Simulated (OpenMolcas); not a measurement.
# Multiconfigurational calculation, with input and output: Cr³⁺

System: Cr³⁺, among 6 point charges of −1.5 e at 2.01 Å, octahedron (Oh), whose field is part of the energies.
Method: state-averaged CASSCF, active space 3 electrons in the shell 3d, basis ANO-RCC-VDZP, DKH2 scalar Hamiltonian, spin-orbit coupling by RASSI with atomic mean-field integrals (OpenMolcas).

The program's output (extracts):
```
--- SEWARD ---
Basis set label: CR.ANO-RCC...5S4P2D1F.

      Electronic valence basis set:
      ------------------
      Associated Effective Charge  24.000000 au
      Associated Actual Charge     24.000000 au
      Nuclear Model: Point charge

      Shell  nPrim  nBasis  Cartesian Spherical Contaminant
         s      21       5        X
         p      15       4        X
         d      10       2                 X
         f       6       1                 X
                  Relativistic Douglas-Kroll-Hess integrals:
                    - DKH order of Hamiltonian: 2
                    - DKH order of Properties : 0
                  Atomic mean-field integrals
--- RASSCF ---
Wave function specifications:
      -----------------------------

      Number of closed shell electrons          18
      Number of electrons in active shells       3
      Max number of holes in RAS1 space          0
      Max nr of electrons in RAS3 space          0
      Number of inactive orbitals                9
      Number of active orbitals                  5
      Number of secondary orbitals              20
      Spin quantum number                      1.5
      State symmetry                             1
Orbital specifications:
      -----------------------

      Symmetry species                           1   2
                                                ag  au
      Frozen orbitals                            0   0
      Inactive orbitals                          3   6
      Active orbitals                            5   0
      RAS1 orbitals                              0   0
      RAS2 orbitals                              5   0
      RAS3 orbitals                              0   0
      Secondary orbitals                         7  13
      Deleted orbitals                           0   0
      Number of basis functions                 15  19
      Number of CSFs                            10
      Number of root(s) required                10
      Iter CI   SX   CI       RASSCF       Energy    max ROT     max BLB   max BLB  Level Ln srch  Step   QN
          iter iter root      energy       change     param      element    value   shift minimum  type update
 Nr of preliminary CI iterations:   1
      Total energies have been shifted. Add                -1000.00 au
        1   1    6    0   -54.60234292    0.00E+00  -2.26E-01*   4  10 2 -3.81E-01*  0.08   0.00    SX    NO
        2   1    6    0   -54.82492338   -2.23E-01*  4.79E-02    6  12 2  2.11E-01*  0.37   0.00    SX    NO
        3   1    5    0   -54.84474190   -1.98E-02* -2.18E-02    4  10 2 -4.07E-02*  0.27   0.00    SX    NO
        4   1    5    0   -54.84654356   -1.80E-03* -6.71E-03    6  12 2  2.10E-02*  0.30   0.00    SX    NO
        5   1    5    0   -54.84679035   -2.47E-04*  2.00E-03    6  12 2 -6.44E-03*  0.29   0.74    QN   YES
        6   1    4    0   -54.84682656   -3.62E-05* -7.36E-05    3  10 1  1.45E-04*  0.29   1.01    QN   YES
        7   1    3    0   -54.84682660   -4.07E-08* -1.74E-05    3  10 1  4.33E-05   0.29   1.26    QN   YES
        8   1    3    0   -54.84682661   -2.07E-09  -3.70E-07    6   9 2 -1.01E-06   0.29   1.00    QN   YES
      Convergence after  8 iterations
        9   1    3    0   -54.84682661   -2.27E-13  -3.70E-07    6   9 2 -1.44E-07   0.29   1.00    QN   YES
      Natural orbitals and occupation numbers for root  1
      sym 1:   1.000000   1.000000  -0.000000   1.000000   0.000000
      Natural orbitals and occupation numbers for root  2
      sym 1:   1.000000   0.799037   0.799037   0.200963   0.200963
      Natural orbitals and occupation numbers for root  3
      sym 1:   1.000000   0.201485   0.201485   0.798515   0.798515
::    RASSCF root number  1 Total energy:  -1054.89051676
::    RASSCF root number  2 Total energy:  -1054.87401890
::    RASSCF root number  3 Total energy:  -1054.87401890
::    RASSCF root number  4 Total energy:  -1054.87401890
::    RASSCF root number  5 Total energy:  -1054.86112273
::    RASSCF root number  6 Total energy:  -1054.86112273
::    RASSCF root number  7 Total energy:  -1054.86112273
::    RASSCF root number  8 Total energy:  -1054.79077480
::    RASSCF root number  9 Total energy:  -1054.79077480
::    RASSCF root number 10 Total energy:  -1054.79077480
--- RASSCF ---
Wave function specifications:
      -----------------------------

      Number of closed shell electrons          18
      Number of electrons in active shells       3
      Max number of holes in RAS1 space          0
      Max nr of electrons in RAS3 space          0
      Number of inactive orbitals                9
      Number of active orbitals                  5
      Number of secondary orbitals              20
      Spin quantum number                      0.5
      State symmetry                             1
Orbital specifications:
      -----------------------

      Symmetry species                           1   2
                                                ag  au
      Frozen orbitals                            0   0
      Inactive orbitals                          3   6
      Active orbitals                            5   0
      RAS1 orbitals                              0   0
      RAS2 orbitals                              5   0
      RAS3 orbitals                              0   0
      Secondary orbitals                         7  13
      Deleted orbitals                           0   0
      Number of basis functions                 15  19
      Number of CSFs                            40
      Number of root(s) required                40
      Iter CI   SX   CI       RASSCF       Energy    max ROT     max BLB   max BLB  Level Ln srch  Step   QN
          iter iter root      energy       change     param      element    value   shift minimum  type update
 Nr of preliminary CI iterations:   1
      Total energies have been shifted. Add                -1000.00 au
        1   1    3    0   -54.73144821    0.00E+00   1.59E-02    4  11 1 -1.28E-02*  0.29   0.00    SX    NO
        2   1    5    0   -54.73246866   -1.02E-03* -1.78E-03    5  10 2 -1.42E-02*  0.27   0.00    SX    NO
        3   1    5    0   -54.73255420   -8.55E-05* -1.65E-03    5  10 2  2.36E-03*  0.28   0.00    SX    NO
        4   1    4    0   -54.73256376   -9.57E-06*  4.03E-04    5  10 2 -1.55E-03*  0.27   0.00    SX    NO
        5   1    4    0   -54.73256500   -1.23E-06* -1.48E-04    5  10 2  4.47E-04*  0.27   0.74    QN   YES
        6   1    3    0   -54.73256519   -1.98E-07*  1.01E-05    3  10 1 -2.09E-05   0.27   1.02    QN   YES
        7   1    3    0   -54.73256519   -8.39E-10   1.98E-06    3  10 1 -5.62E-06   0.27   1.23    QN   YES
      Convergence after  7 iterations
        8   1    3    0   -54.73256519   -3.34E-11   1.98E-06    5   7 2  6.87E-08   0.27   1.23    QN   YES
      Natural orbitals and occupation numbers for root  1
      sym 1:   0.984653   0.886002   0.125855   0.901733   0.101756
      Natural orbitals and occupation numbers for root  2
      sym 1:   0.863605   0.962257   0.101756   0.946526   0.125855
      Natural orbitals and occupation numbers for root  3
      sym 1:   0.911337   0.898069   0.118268   0.803649   0.268678
::    RASSCF root number  1 Total energy:  -1054.80207200
::    RASSCF root number  2 Total energy:  -1054.80207200
::    RASSCF root number  3 Total energy:  -1054.79940390
::    RASSCF root number  4 Total energy:  -1054.79940390
::    RASSCF root number  5 Total energy:  -1054.79940390
::    RASSCF root number  6 Total energy:  -1054.79484597
::    RASSCF root number  7 Total energy:  -1054.78878772
::    RASSCF root number  8 Total energy:  -1054.78878772
::    RASSCF root number  9 Total energy:  -1054.78878772
::    RASSCF root number 10 Total energy:  -1054.77312822
::    RASSCF root number 11 Total energy:  -1054.77312822
::    RASSCF root number 12 Total energy:  -1054.77312822
::    RASSCF root number 13 Total energy:  -1054.77252998
::    RASSCF root number 14 Total energy:  -1054.77252998
::    RASSCF root number 15 Total energy:  -1054.77252998
::    RASSCF root number 16 Total energy:  -1054.76498934
::    RASSCF root number 17 Total energy:  -1054.76498934
::    RASSCF root number 18 Total energy:  -1054.75886460
::    RASSCF root number 19 Total energy:  -1054.75886460
::    RASSCF root number 20 Total energy:  -1054.75886460
::    RASSCF root number 21 Total energy:  -1054.75566138
::    RASSCF root number 22 Total energy:  -1054.75566138
::    RASSCF root number 23 Total energy:  -1054.75566138
::    RASSCF root number 24 Total energy:  -1054.74856205
::    RASSCF root number 25 Total energy:  -1054.74856205
::    RASSCF root number 26 Total energy:  -1054.74856205
::    RASSCF root number 27 Total energy:  -1054.73878155
::    RASSCF root number 28 Total energy:  -1054.73878155
::    RASSCF root number 29 Total energy:  -1054.69062869
::    RASSCF root number 30 Total energy:  -1054.68826557
--- RASSI ---
SPIN-FREE ENERGIES:
  (Shifted by EMIN (a.u.) =      -1054.8905167649)

 SF State       Relative EMIN(au)   Rel lowest level(eV)    D:o, cm**(-1)      L_eff

     1             0.0000000000        0.0000000000              0.0000         3.0
     2             0.0164978628        0.4489297181           3620.8624         3.0
     3             0.0164978628        0.4489297181           3620.8624         3.0
     4             0.0164978628        0.4489297181           3620.8624         3.0
     5             0.0293940362        0.7998524732           6451.2453         3.0
     6             0.0293940362        0.7998524732           6451.2453         3.0
     7             0.0293940362        0.7998524732           6451.2453         3.0
    11             0.0884447658        2.4067046830          19411.3824         4.0
    12             0.0884447658        2.4067046830          19411.3824         4.0
    13             0.0911128650        2.4793073619          19996.9625         4.1
    14             0.0911128650        2.4793073619          19996.9625         4.1
    15             0.0911128650        2.4793073619          19996.9625         4.1
    16             0.0956707954        2.6033349662          20997.3126         4.0
     8             0.0997419633        2.7141170884          21890.8306         1.0
     9             0.0997419633        2.7141170884          21890.8306         1.0
    10             0.0997419633        2.7141170884          21890.8306         1.0
    17             0.1017290446        2.7681883264          22326.9446         3.9
    18             0.1017290446        2.7681883264          22326.9446         3.9
    19             0.1017290446        2.7681883264          22326.9446         3.9
    20             0.1173885476        3.1943051095          25763.8082         3.8
    21             0.1173885476        3.1943051095          25763.8082         3.8
    22             0.1173885476        3.1943051095          25763.8082         3.8
    23             0.1179867857        3.2105839968          25895.1063         4.5
    24             0.1179867857        3.2105839968          25895.1063         4.5
    25             0.1179867857        3.2105839968          25895.1063         4.5
    26             0.1255274278        3.4157753237          27550.0860         4.1
    27             0.1255274278        3.4157753237          27550.0860         4.1
    28             0.1316521634        3.5824378681          28894.3100         3.8
    29             0.1316521634        3.5824378681          28894.3100         3.8
    30             0.1316521634        3.5824378681          28894.3100         3.8
    31             0.1348553835        3.6696019280          29597.3356         4.5
    32             0.1348553835        3.6696019280          29597.3356         4.5
    33             0.1348553835        3.6696019280          29597.3356         4.5
    34             0.1419547186        3.8627846766          31155.4595         3.0
    35             0.1419547186        3.8627846766          31155.4595         3.0
    36             0.1419547186        3.8627846766          31155.4595         3.0
    37             0.1517352187        4.1289256427          33302.0312         3.4
    38             0.1517352187        4.1289256427          33302.0312         3.4
    39             0.1998880754        5.4392316252          43870.3617         3.0
    40             0.2022511958        5.5035354082          44389.0066         3.0
Eigenvalues of complex Hamiltonian:
   -----------------------------------
  (Shifted by EMIN (a.u.) =      -1054.8905167649)

 SO State       Relative EMIN(au)   Rel lowest level(eV)    D:o, cm**(-1)     J-value

     1            -0.0002299565        0.0000000000              0.0000         2.6
     2            -0.0002299565        0.0000000000              0.0000         2.6
     3            -0.0002299565        0.0000000000              0.0000         2.6
     4            -0.0002299565        0.0000000000              0.0000         2.5
     5             0.0158720300        0.4381573731           3533.9775         2.5
     6             0.0158720300        0.4381573731           3533.9775         2.5
     7             0.0162337199        0.4479994568           3613.3593         2.5
     8             0.0162337199        0.4479994568           3613.3593         2.7
     9             0.0162337199        0.4479994568           3613.3593         2.6
    10             0.0162337199        0.4479994568           3613.3593         2.8
    11             0.0165459955        0.4564969091           3681.8959         2.9
    12             0.0165459955        0.4564969091           3681.8959         2.6
    13             0.0165459955        0.4564969091           3681.8959         2.8
    14             0.0165459955        0.4564969091           3681.8959         2.7
    15             0.0167679894        0.4625376704           3730.6179         2.9
    16             0.0167679894        0.4625376704           3730.6179         2.9
    17             0.0284003920        0.7790714706           6283.6352         2.3
    18             0.0284003920        0.7790714706           6283.6352         2.3
    19             0.0286168073        0.7849604323           6331.1329         2.6
    20             0.0286168073        0.7849604323           6331.1329         2.6
    21             0.0286168073        0.7849604323           6331.1329         2.5
    22             0.0286168073        0.7849604323           6331.1329         2.6
    23             0.0301550450        0.8268180124           6668.7370         2.8
    24             0.0301550450        0.8268180124           6668.7370         3.1
    25             0.0301550450        0.8268180124           6668.7370         3.5
    26             0.0301550450        0.8268180124           6668.7370         3.3
    27             0.0310464572        0.8510745743           6864.3794         3.5
    28             0.0310464572        0.8510745743           6864.3794         3.5
    29             0.0881399829        2.4046685527          19394.9599         2.8
    30             0.0881399829        2.4046685527          19394.9599         2.8
    31             0.0881399829        2.4046685527          19394.9599         3.4
    32             0.0881399829        2.4046685527          19394.9599         3.4
    33             0.0910278344        2.4832509967          20028.7700         3.0
    34             0.0910278344        2.4832509967          20028.7700         3.0
    35             0.0910278344        2.4832509967          20028.7700         3.9
    36             0.0910278344        2.4832509967          20028.7700         3.9
    37             0.0911756340        2.4872728273          20061.2083         3.0
    38             0.0911756340        2.4872728273          20061.2083         3.0
    39             0.0960570427        2.6201027244          21132.5536         3.4
    40             0.0960570427        2.6201027244          21132.5536         3.4
    41             0.0985336120        2.6874936092          21676.0978         0.5
Weights of the five most important spin-orbit-free states for each spin-orbit state.

 SO State  Total energy (au)           Spin-free states, spin, and weights
 -------------------------------------------------------------------------------------------------------
    1        -0.000230       1 1.5  0.9880    2 1.5  0.0052    3 1.5  0.0040    4 1.5  0.0024   18 0.5  0.0002
    2        -0.000230       1 1.5  0.9880    3 1.5  0.0054    4 1.5  0.0038    2 1.5  0.0024   17 0.5  0.0001
    3        -0.000230       1 1.5  0.9880    2 1.5  0.0049    4 1.5  0.0035    3 1.5  0.0032   19 0.5  0.0001
    4        -0.000230       1 1.5  0.9880    4 1.5  0.0058    2 1.5  0.0030    3 1.5  0.0028   17 0.5  0.0001
    5         0.015872       4 1.5  0.3320    2 1.5  0.3320    3 1.5  0.3320    7 1.5  0.0013    6 1.5  0.0013
    6         0.015872       3 1.5  0.3320    2 1.5  0.3320    4 1.5  0.3320    6 1.5  0.0013    5 1.5  0.0013
    7         0.016234       4 1.5  0.4133    3 1.5  0.2946    2 1.5  0.2640    1 1.5  0.0104    6 1.5  0.0067
    8         0.016234       3 1.5  0.5109    4 1.5  0.2542    2 1.5  0.2068    1 1.5  0.0104    7 1.5  0.0067
    9         0.016234       2 1.5  0.4410    4 1.5  0.3940    3 1.5  0.1370    1 1.5  0.0104    6 1.5  0.0065
   10         0.016234       2 1.5  0.3840    3 1.5  0.3534    4 1.5  0.2345    1 1.5  0.0104    7 1.5  0.0074
   11         0.016546       4 1.5  0.4127    3 1.5  0.2854    2 1.5  0.2848    5 1.5  0.0053    7 1.5  0.0051
   12         0.016546       2 1.5  0.3706    3 1.5  0.3699    4 1.5  0.2425    6 1.5  0.0052    7 1.5  0.0051
```

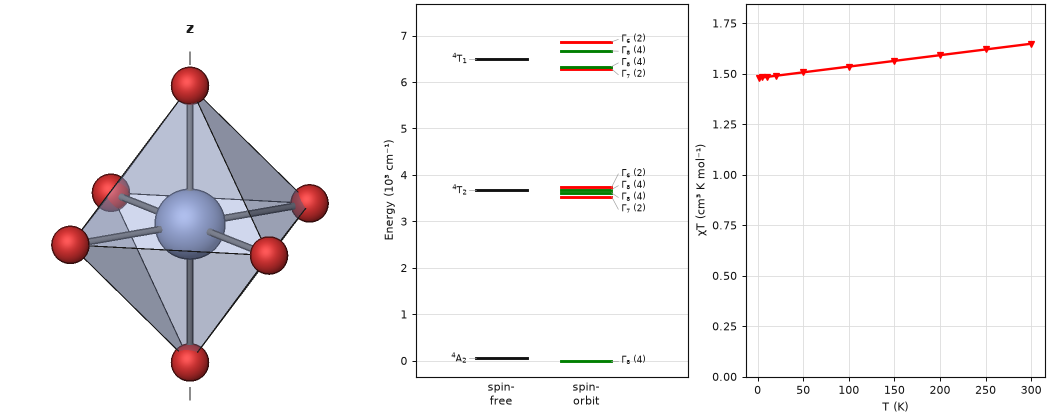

**Figure 1.** Cr³⁺ (3d³) among 6 point charges of −1.5 e at 2.01 Å, arranged as: octahedron (Oh), with its levels and susceptibility. Labels give the representation in O, Td, D4 or D3 as the site allows (double group for half-integer spin) where it could be assigned and, in brackets, the degeneracy; spin-free states, where drawn, share the zero of the spin-orbit levels. Powder susceptibility by Van Vleck's formula. The ground level is Γ₈, 4-fold degenerate, 100 % from states of spin multiplicity 4. The next level lies at 3,530 cm⁻¹ (Γ₇). The lowest spin-free state is ⁴A₂, from the free-ion F term; of the same spin there follow at 3,620 cm⁻¹ (⁴T₂) and 6,450 cm⁻¹ (⁴T₁) above it. χT is 1.48 cm³ K mol⁻¹ at 2 K and 1.65 at 300 K, an effective moment of 3.63 μB.

The input:
```
&GATEWAY
Coord
1

Cr 0.0 0.0 0.0
Basis=ANO-RCC-VDZP
Group=XYZ
NoMove
AngMom=0.0 0.0 0.0
AMFI
XField
3 Angstrom 0
2.010000 0.000000 0.000000 -1.500000
0.000000 2.010000 0.000000 -1.500000
0.000000 0.000000 2.010000 -1.500000
&SEWARD
&RASSCF
FileOrb=start.orb
Symmetry=1
Spin=4
nActEl=3 0 0
Inactive=3 6
Ras2=5 0
CIRoot=10 10 1
SDav=10
CIMx=300
Iter=120 100
PrWF=0.3
OrbListing=Nothing
MaxOrb=0
>>> COPY $Project.JobIph JOB001
&RASSCF
FileOrb=start.orb
Symmetry=1
Spin=2
nActEl=3 0 0
Inactive=3 6
Ras2=5 0
CIRoot=40 40 1
SDav=40
CIMx=300
Iter=120 100
PrWF=0.3
OrbListing=Nothing
MaxOrb=0
>>> COPY $Project.JobIph JOB002
&RASSI
NrOfJobIphs=2 10 40
1 2 3 4 5 6 7 8 9 10
1 2 3 4 5 6 7 8 9 10 11 12 13 14 15 16 17 18 19 20 21 22 23 24 25 26 27
28 29 30 31 32 33 34 35 36 37 38 39 40
IphNames
JOB001
JOB002
EJob
SpinOrbit
DIPRint=1.0
SOCoupling=1000.0
Subsets=2
Property=9
'ANGMOM' 1 'ANGMOM' 2 'ANGMOM' 3 'MLTPL  1' 1 'MLTPL  1' 2 'MLTPL  1' 3
'AMFI' 1 'AMFI' 2 'AMFI' 3
SOProperty=3
'ANGMOM' 1 'ANGMOM' 2 'ANGMOM' 3
```

The file start.orb holds starting orbitals from an earlier step. A driver script formed the levels outside the program, from RASSI's spin-orbit matrix and the active-space energies, averaged over the components of each term or state.

Run as:
```bash
OMP_NUM_THREADS=1 MOLCAS_MEM=1689 MOLCAS_PROJECT=a pymolcas a.inp > a.log  # once for each step of the input, in one work folder
```

Results in brief:

- outcome: converged
- energy of the lowest spin-free term: −1054.89052 hartree
- energy of the lowest spin-orbit level: −1054.89075 hartree
- largest spread among components of a term: 0.0 cm⁻¹
- hardware: 1 thread of Arm Neoverse V1, 24 GiB of memory available, shared host
- wall time: 9.8 s

Notes:

Without dynamic correlation the splittings between terms come out too large, often by 20 to 50 %. To bear in mind: point charges lack covalency, field too small at true ligand charges.
